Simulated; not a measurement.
# V_Cl in Li₂ZnCl₄ by PBEsol and r²SCAN

A Cl vacancy (V_Cl) in Li₂ZnCl₄ (Fd3̄m), in a supercell of 56 atoms, run with PBEsol and with r²SCAN, both on PBEsol geometries, the first with 2 × 2 × 2 k-points, the second with 1 × 1 × 1 k-points. Chemical potentials are those of the pure elements in each functional. For Cl this is the Cl-rich limit, where the defect costs the most; other conditions shift all charge states alike. Each panel has its own valence edge at zero. The table lists the levels that lie inside the gap in both.

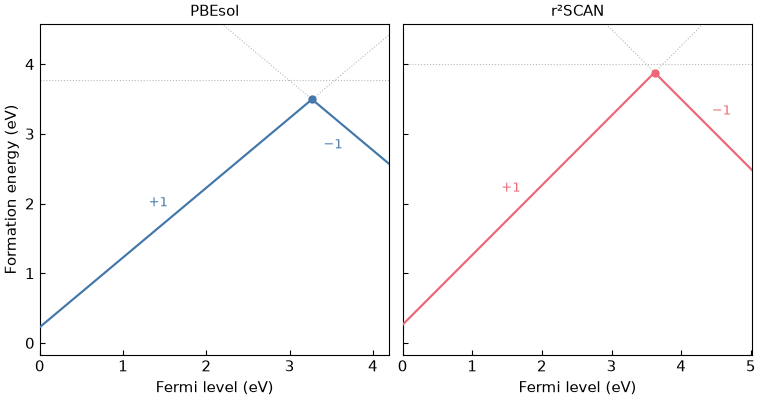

| level above the valence edge (eV) | PBEsol | r²SCAN |
| --- | --- | --- |
| ε(+1/−1) | 3.27 | 3.62 |
| gap | 4.20 | 5.02 |

The gap opens from 4.20 eV in PBEsol to 5.02 eV in r²SCAN. Through the gap the lowest state goes +1 → −1 in both. ε(+1/−1) moves up by 0.35 eV, counted from each one's valence edge. The k-points differ too, so differences of a tenth of an eV needn't come from the functional. Charge states from +1 to −1 were run. Dotted lines continue the other charge states. The host's structure is taken as given; whether Li₂ZnCl₄ has it at room conditions isn't tested.

Unless a measurement is named, the values are calculated.

Measured cost of this study's runs, whether or not they are used above, all on 4 threads of Arm Neoverse V1, shared host:

| run | level | formula | atoms | charge | k-mesh | cutoff | runs | wall time |
| --- | --- | --- | --- | --- | --- | --- | --- | --- |
| relaxation of atoms | PBEsol | Li16Zn8Cl31 | 55 | -1 to +1 | 1×1×1 | 420 eV | 2 | 81 to 95 s each |
| relaxation of atoms | PBEsol, spin-polarised | Li16Zn8Cl31 | 55 | 0 | 1×1×1 | 420 eV | 1 | 2 min |
| relaxation of atoms | PBEsol | Li2ZnCl4 | 56 | 0 | 1×1×1 | 420 eV | 1 | 16 s |
| SCF and bands | PBEsol | Li2ZnCl4 | 14 | 0 | 5×5×5 | 420 eV | 2 | 15 s each |
| SCF, from a saved state | PBEsol | Li16Zn8Cl31 | 55 | -1 to +1 | 2×2×2 | 420 eV | 2 | 83 to 97 s each |
| SCF, from a saved state | PBEsol, spin-polarised | Li16Zn8Cl31 | 55 | 0 | 2×2×2 | 420 eV | 2 | 3 to 3.4 min each |
| SCF and fields at the nuclei, from a saved state | PBEsol, spin-polarised | Li16Zn8Cl31 | 55 | 0 | 2×2×2 | 420 eV | 1 | 3.2 min |
| SCF | PBEsol | Li2ZnCl4 | 56 | 0 | 2×2×2 | 420 eV | 1 | 14 s |
| place-levels (post-processing) | PBEsol | Li16Zn8Cl31 | 55 | 0 | – | – | 1 | 0.39 s |
| SCF | r2SCAN | Li16Zn8Cl31 | 55 | -1 to +1 | 1×1×1 | 500 eV | 2 | 41 s each |
| SCF and fields at the nuclei | r2SCAN, spin-polarised | Li16Zn8Cl31 | 55 | 0 | 1×1×1 | 500 eV | 1 | 1.8 min |
| SCF | r2SCAN | Li2ZnCl4 | 56 | 0 | 1×1×1 | 500 eV | 1 | 22 s |
| SCF and bands | r2SCAN | Li2ZnCl4 | 14 | 0 | 5×5×5 | 500 eV | 1 | 24 s |
| place-levels (post-processing) | r2SCAN | Li16Zn8Cl31 | 55 | 0 | – | – | 1 | 0.24 s |

Each time is that of one step. Some steps read the files of earlier runs, which need not all be listed here.
